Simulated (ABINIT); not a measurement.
## CO2 (Cmce): G0W0 with ABINIT, start to end

Wanted: ground state, empty states, screening and self-energy for CO2 (Cmce).

Program: ABINIT 10.8.3. Level of theory: PBEsol and many-body steps on it, plane waves. Results are calculated unless marked as measured.

### Step 1. The starting structure

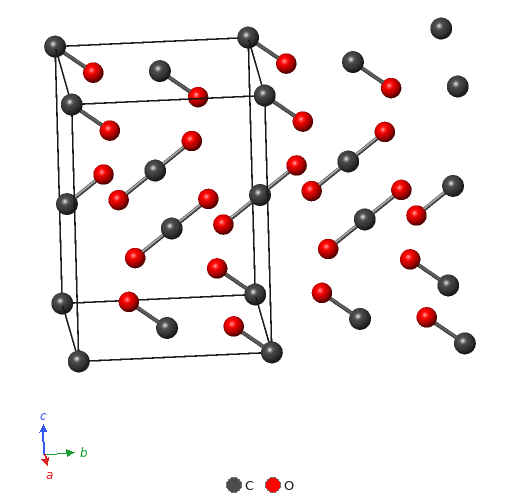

The starting structure, seen slightly off an axis (carbon dark grey, oxygen red). 1×2×1 cells are drawn. This picture shows the conventional cell, with its axes. Bonds to atoms that aren't drawn are left out. Some periodic images of atoms are drawn too.

The cell and positions are those that the Materials Project relaxed with its own functionals (PBE, PBE+U or r2SCAN), kept fixed.

### Step 2. Ground state

This step: ABINIT 10.8.3; DFT, PBEsol, plane waves, norm-conserving pseudopotentials.

The ground-state density comes first.

File run.abi:

```
acell 3*1.0 Angstrom
rprim 
  2.635911230000 -2.387378120000 0.000000000000
  2.635911230000 2.387378120000 0.000000000000
  0.000000000000 0.000000000000 6.587174910000
ntypat 2
znucl 6 8
natom 6
typat 1 1 2 2 2 2
xred 
  0.000000000000 0.000000000000 0.000000000000
  0.500000000000 0.500000000000 0.500000000000
  0.806508570000 0.193491430000 0.891843390000
  0.193491430000 0.806508570000 0.108156610000
  0.693491430000 0.306508570000 0.391843390000
  0.306508570000 0.693491430000 0.608156610000
pp_dirpath "pseudos"
pseudos "C.upf, O.upf"
ecut 37
ngkpt 6 6 4
nshiftk 1
shiftk 0 0 0
kptopt 1
chksymbreak 0
nband 23
occopt 1
tolvrs 1e-10
nstep 60
prtwf 0
optforces 0
optstress 0
indata_prefix "in"
outdata_prefix "out"
tmpdata_prefix "tmp"
```

Launch:

```sh
OMP_NUM_THREADS=1 mpirun -n 8 abinit run.abi > log
```

Numbers of over 12 decimals in the logs are rounded to 6 here.

Output:

```text
.Version 10.8.3 of ABINIT. v10.8.2 released Aug 2026.

 Symmetries : space group Cm c a (# 64); Bravais oC (1-face-center ortho.)
================================================================================
 Values of the parameters that define the memory need of the present run
     intxc =       0    ionmov =       0      iscf =       7    lmnmax =       5
     lnmax =       5     mgfft =      72  mpssoang =       3    mqgrid =    3409
     natom =       6  nloc_mem =       1    nspden =       1   nspinor =       1
    nsppol =       1      nsym =       8    n1xccc =    2501    ntypat =       2
    occopt =       1   xclevel =       2
-    mband =          23        mffmem =           1         mkmem =           5
       mpw =        6042          nfft =      115200          nkpt =          39
================================================================================
  Rough estimation (10% accuracy) of disk space for files :
================================================================================

--------------------------------------------------------------------------------
------------- Echo of variables that govern the present computation ------------
--------------------------------------------------------------------------------
 -outvars: echo values of preprocessed input variables --------
            acell      1.8897261259E+00  1.8897261259E+00  1.8897261259E+00 Bohr

      chksymbreak           0
             ecut      3.70000000E+01 Hartree
-          fftalg         312

              ixc     -116133
              kpt      0.00000000E+00  0.00000000E+00  0.00000000E+00
                       1.66666667E-01  0.00000000E+00  0.00000000E+00
                       3.33333333E-01  0.00000000E+00  0.00000000E+00
                       5.00000000E-01  0.00000000E+00  0.00000000E+00
                       1.66666667E-01  1.66666667E-01  0.00000000E+00
                       3.33333333E-01  1.66666667E-01  0.00000000E+00
                       5.00000000E-01  1.66666667E-01  0.00000000E+00
                      -3.33333333E-01  1.66666667E-01  0.00000000E+00
                      -1.66666667E-01  1.66666667E-01  0.00000000E+00
   [... 28 further rows ...]
                      -3.33333333E-01  3.33333333E-01  5.00000000E-01
                       5.00000000E-01  5.00000000E-01  5.00000000E-01
         kptrlatt        6    0    0      0    6    0      0    0    4
          kptrlen      4.03231283E+01
P           mkmem           5
            natom           6
            nband          23
            ngfft          40      40      72
             nkpt          39
            nstep          60
             nsym           8
           ntypat           2
              occ      2.000000  2.000000  2.000000  2.000000  2.000000  2.000000
                       2.000000  2.000000  2.000000  2.000000  2.000000  2.000000
                       2.000000  2.000000  2.000000  2.000000  0.000000  0.000000
                       0.000000  0.000000  0.000000  0.000000  0.000000
        optforces           0
        optstress           0
            prtwf           0
            rprim      2.6359112300E+00 -2.3873781200E+00  0.0000000000E+00
[...]
spgroup          64

           tolvrs      1.00000000E-10

             xred      0.0000000000E+00  0.0000000000E+00  0.0000000000E+00
[...]
znucl        6.00000    8.00000

================================================================================

 chkinp: Checking input parameters for consistency.

================================================================================
== DATASET  1 ==================================================================
-   mpi_nproc: 8, omp_nthreads: 1 (-1 if OMP is not activated)

--- !DatasetInfo
iteration_state: {dtset: 1, }
dimensions: {natom: 6, nkpt: 39, mband: 23, nsppol: 1, nspinor: 1, nspden: 1, mpw: 6042, }
cutoff_energies: {ecut:  37.0, pawecutdg:  -1.0, }
electrons: {nelect:   3.20000000E+01, charge:   0.00000000E+00, occopt:   1.00000000E+00, tsmear:   1.00000000E-02, }

 Real(R)+Recip(G) space primitive vectors, cartesian coordinates (Bohr,Bohr^-1):
 R(1)=  4.9811503 -4.5114908  0.0000000  G(1)=  0.1003784 -0.1108281  0.0000000
 R(2)=  4.9811503  4.5114908  0.0000000  G(2)=  0.1003784  0.1108281  0.0000000
 R(3)=  0.0000000  0.0000000 12.4479565  G(3)=  0.0000000  0.0000000  0.0803345
 Unit cell volume ucvol=  5.5947126E+02 bohr^3
 Angles (23,13,12)=  9.00000000E+01  9.00000000E+01  8.43350681E+01 degrees

 getcut: wavevector=  0.0000  0.0000  0.0000  ngfft=  40  40  72
         ecut(hartree)=     37.000   => boxcut(ratio)=   2.11236

--- Pseudopotential description ------------------------------------------------
- C Generated using ONCVPSP code by D. R. Hamann
-  6.00000   4.00000  180301                  znucl, zion, pspdat
12 -116133 1 -1 1248                          pspcod,pspxc,lmax,lloc,mmax
     nproj     2     2     0
  pspatm : epsatm=    4.34909242
         --- l  ekb(1:nproj) -->
[...]
pspatm: atomic psp has been read  and splines computed

- O Generated using ONCVPSP code by D. R. Hamann
-  8.00000   6.00000  180301                  znucl, zion, pspdat
12 -116133 2 -1 936                           pspcod,pspxc,lmax,lloc,mmax
     nproj     2     2     1
  pspatm : epsatm=    6.22910120
         --- l  ekb(1:nproj) -->
[...]
2   -1.335834
 pspatm: atomic psp has been read  and splines computed

   1.07566687E+03                                ecore*ucvol(ha*bohr**3)
--------------------------------------------------------------------------------

_setup2: Arith. and geom. avg. npw (full set) are    6015.021    6015.012

================================================================================

--- !BeginCycle
iteration_state: {dtset: 1, }
solver: {iscf: 7, nstep: 60, nline: 4, wfoptalg: 0, }
tolerances: {tolvrs: 1.00E-10, }

     iter   Etot(hartree)      deltaE(h)  residm     vres2
 ETOT  1  -77.677785775154    -7.768E+01 1.414E-01 4.287E+02
 ETOT  2  -77.688402004025    -1.062E-02 4.780E-02 5.651E+02
 ETOT  3  -77.905679354916    -2.173E-01 4.195E-03 1.181E+01
 ETOT  4  -77.908991281055    -3.312E-03 1.125E-03 2.526E-01
 ETOT  5  -77.909059777045    -6.850E-05 4.026E-04 2.351E-03
 ETOT  6  -77.909059914994    -1.379E-07 2.933E-04 2.924E-04
 ETOT  7  -77.909059944860    -2.987E-08 1.115E-04 1.381E-05
 ETOT  8  -77.909059945691    -8.308E-10 2.476E-04 2.128E-07
 ETOT  9  -77.909059945706    -1.519E-11 6.910E-05 1.168E-08
 ETOT 10  -77.909059945709    -2.203E-12 1.436E-04 1.206E-09
 ETOT 11  -77.909059945707     1.222E-12 3.551E-05 2.505E-11

 At SCF step   11       vres2   =  2.51E-11 < tolvrs=  1.00E-10 =>converged.

--- !ResultsGS
iteration_state: {dtset: 1, }
comment   : Summary of ground state results
lattice_vectors:
- [  4.9811503,  -4.5114908,   0.0000000, ]
- [  4.9811503,   4.5114908,   0.0000000, ]
- [  0.0000000,   0.0000000,  12.4479565, ]
lattice_lengths: [   6.72052,    6.72052,   12.44796, ]
lattice_angles: [ 90.000,  90.000,  84.335, ] # degrees, (23, 13, 12)
lattice_volume:   5.5947126E+02
convergence: {deltae:  1.222E-12, res2:  2.505E-11, residm:  3.551E-05, diffor:  0.000E+00, }
etotal    :  -7.79090599E+01
entropy   :   0.00000000E+00
fermie    :  -1.14492192E-01
cartesian_stress_tensor: null
pressure_GPa: null
xred      :
- [  0.0000E+00,   0.0000E+00,   0.0000E+00,  C]
- [  5.0000E-01,   5.0000E-01,   5.0000E-01,  C]
- [  8.0651E-01,   1.9349E-01,   8.9184E-01,  O]
- [  1.9349E-01,   8.0651E-01,   1.0816E-01,  O]
- [  6.9349E-01,   3.0651E-01,   3.9184E-01,  O]
- [  3.0651E-01,   6.9349E-01,   6.0816E-01,  O]
cartesian_forces: null
force_length_stats: {min: null, max: null, mean: null, }

 Integrated electronic density in atomic spheres:
 ------------------------------------------------
 Atom  Sphere_radius  Integrated_density
[...]
================================================================================

 ----iterations are completed or convergence reached----

 Mean square residual over all n,k,spin=   11.192E-08; max=  35.508E-06
 reduced coordinates (array xred) for    6 atoms
[...]
0.500000000000      0.500000000000      0.500000000000
       0.806508570000      0.193491430000      0.891843390000
       0.193491430000      0.806508570000      0.108156610000
       0.693491430000      0.306508570000      0.391843390000
       0.306508570000      0.693491430000      0.608156610000
 rms dE/dt=  0.0000E+00; max dE/dt=  0.0000E+00; dE/dt below (all hartree)
    1       0.000000000000      0.000000000000      0.000000000000
    2       0.000000000000      0.000000000000      0.000000000000
    3       0.000000000000      0.000000000000      0.000000000000
    4       0.000000000000      0.000000000000      0.000000000000
    5       0.000000000000      0.000000000000      0.000000000000
    6       0.000000000000      0.000000000000      0.000000000000

 cartesian coordinates (angstrom) at end:
    1      0.000000     0.000000     0.000000
    2      2.635911    -0.000000     3.293587
    3      2.635911    -1.463504     5.874728
    4      2.635911     1.463504     0.712447
    5      2.635911    -0.923874     2.581141
    6      2.635911     0.923874     4.006034
 length scales=  1.889726125908  1.889726125908  1.889726125908 bohr
              =  1.000000000000  1.000000000000  1.000000000000 angstroms
 prteigrs : about to open file out_EIG
 Fermi (or HOMO) energy (hartree) =  -0.11449   Average Vxc (hartree)=  -0.30787
 Eigenvalues (hartree) for nkpt=  39  k points:
 kpt#   1, nband= 23, wtk=  0.00694, kpt=  0.0000  0.0000  0.0000 (reduced coord)
  -0.87616   -0.86985   -0.83270   -0.82967   -0.30869   -0.30578   -0.30115   -0.26616
  -0.24628   -0.24493   -0.24452   -0.24280   -0.15021   -0.14851   -0.13704   -0.13510
   0.12738    0.14672    0.16673    0.17176    0.20456    0.23428    0.36252
 prteigrs : prtvol=0 or 1, do not print more k-points.

--- !EnergyTerms
iteration_state     : {dtset: 1, }
comment             : Components of total free energy in Hartree
kinetic             :  5.19425415049811E+01
hartree             :  2.79582185127639E+01
xc                  : -2.04826653171388E+01
Ewald energy        : -4.19377371862903E+01
psp_core            :  1.92264901230890E+00
local_psp           : -8.65371436158599E+01
non_local_psp       : -1.07749228564723E+01
total_energy        : -7.79090599457074E+01
total_energy_eV     : -2.12001352224393E+03
band_energy         : -1.23470076525115E+01

== END DATASET(S) ==============================================================
================================================================================

 -outvars: echo values of variables after computation  --------
           etotal     -7.7909059946E+01
            nband          23
             nkpt          39
          spgroup          64
 [... the other variables as echoed above ...]

 Calculation completed.
```

Run time: 24 s. Hardware: 8 MPI ranks of Arm Neoverse V2, shared host; peak memory 0.73 GiB.

Numbers from this step:

```yaml
total_energy: -2120.0135 eV
gap: 6.582 eV
k_of_the_valence_top: 0.5, 0.5, 0
k_of_the_conduction_bottom: 0, 0, 0
least_direct_gap: 7.142 eV
```

The gap is indirect, with the least direct gap 0.56 eV higher.

(Part 1 of 3 ends here.)

[Paths, hosts, dates, memory and timing lines, banners, echoed tables and standing remarks are left out of the program output.]

[Logs are printed without paths, hosts, clocks, repeated set-up lines and the standing remarks that a program may print on its own settings, such as how far it seeks lower states.]

[Runs of the session that timed out or met a known fault of the program may be left out.]

[Hosts, paths, dates, database ids (printed as entryN), source tags and the programs' standing remarks are cut or masked in the printed files.]

[G0W0 gaps are taken among the corrected bands and points alone; a level outside them can change the order at an edge.]

[Where the unnamed code stands beside ABINIT at settings called matched, ABINIT's density can come from a denser mesh and the files from another edition; pairs whose starting gaps differed by over 0.03 eV were left out, so agreement reads better than it is.]
